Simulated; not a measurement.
# Density of states and valence spectrum of TiC

TiC in the cubic space group Fm3̄m, with a = 4.319 Å. A PBE calculation by the program (a plane-wave cutoff of 420 eV and 18 × 18 × 18 k-points); the density of states was taken on 28 × 28 × 28 k-points. Each shell's density of states is weighted with its atomic cross section and broadened (Gaussian of 0.35 eV, Lorentzian of 0.1 eV growing by 0.05 eV per eV of depth).

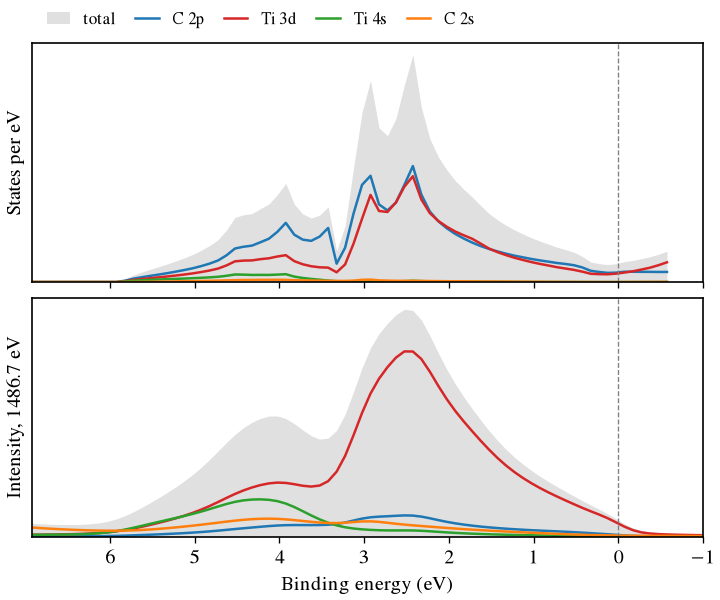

Of the filled states in the plot 53 % are C 2p, but they give 9 % of the intensity that these states yield at 1486.7 eV, since their cross section per electron is small. In the plot the spectrum peaks at 2.5 eV (Ti 3d, 81 %) and 4.0 eV (a mix, Ti 3d first with 45 %). Another strong line lies outside the plot: C 2s at 9.6 eV.

Measured spectra hold satellites and a background too, and their peaks are shifted by self-energy effects.

Measured cost: 2.1 s on 4 threads of Arm Neoverse V2, shared host (SCF and DOS, PBE, TiC, 2 atoms, k-mesh 18×18×18, cutoff 420 eV, dense mesh 28×28×28).
